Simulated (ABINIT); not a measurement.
## BeS (F-43m): refractive index against wavelength

The refractive index of BeS (F-43m) below the direct gap (5.66 eV on the mesh) is read from one computed spectrum, n = √(Re ε).

Cell: a, b, c = 3.429, 3.429, 3.429 Å (primitive vectors), 2 atoms.

Method: ABINIT 10.8.3, PBE, independent particles, k-mesh 12×12×12, Lorentzian half width 0.05 eV.

Launch of the response step: `optic optic.abi`. The run took 21 s, its band step included, on 4 threads of Intel(R) Xeon(R) 6975P-C (Granite Rapids), on a shared host.

```
wavelength (nm)  photon energy E (eV)       n
            700                 1.771  2.4503
            633                 1.959  2.4642
            532                 2.331       ?
            450                 2.755  2.5459
            405                 3.061  2.5892
            365                 3.397  2.6465
            308                 4.025  2.7924
```

In the single-oscillator model n² − 1 = E₀E_d/(E₀² − E²), so 1/(n² − 1) = E₀/E_d − E²/(E₀E_d) is linear in E².

Working, on the rows shown:

| x = E² (eV²) | y = 1/(n² − 1) |
| --- | --- |
| 3.13716 | 0.199841 |
| 3.83641 | 0.19715 |
| 7.59115 | 0.182428 |
| 9.37179 | 0.175317 |
| 11.5384 | 0.166557 |
| 16.2043 | 0.147113 |

Means: x̄ = 8.6132, ȳ = 0.17807. Σ(x − x̄)(y − ȳ) = -0.4856, Σ(x − x̄)² = 120.6. Slope = -0.4856 / 120.6 = -0.004026; intercept = ȳ − slope · x̄ = 0.21275. Turned back into n, the line misses the rows shown by at most 0.0032.

Q: What does the fit predict for the withheld row, and how well does it do?

A: At x = 5.4314 the line gives y = 0.19088, that is 2.4978. The run gave 2.4975, so the interpolation is off by 0.00029, 0.1 % of the range in the table.

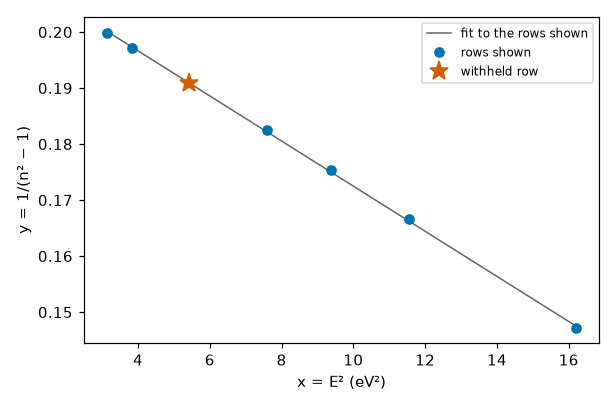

Refitted with all rows, the slope is -0.004027 and the intercept 0.21276. These give E₀ = √(intercept/−slope) = 7.27 eV and E_d = E₀/intercept = 34.2 eV; E₀ is 1.3 times the direct gap. The electronic limit at long wavelengths, without lattice vibrations, is n = √(1 + 1/intercept) = 2.387. The cell comes from an older database entry, whose edges can be off by a per cent or so. Excitons are left out and so are local fields; PBE gaps are as a rule too small. The values come from a sum over the points of one k-mesh and carry its error, which grows as the direct gap shrinks.

[Logs are printed without paths, hosts, clocks, repeated set-up lines and the standing remarks that a program may print on its own settings, such as how far it seeks lower states.]
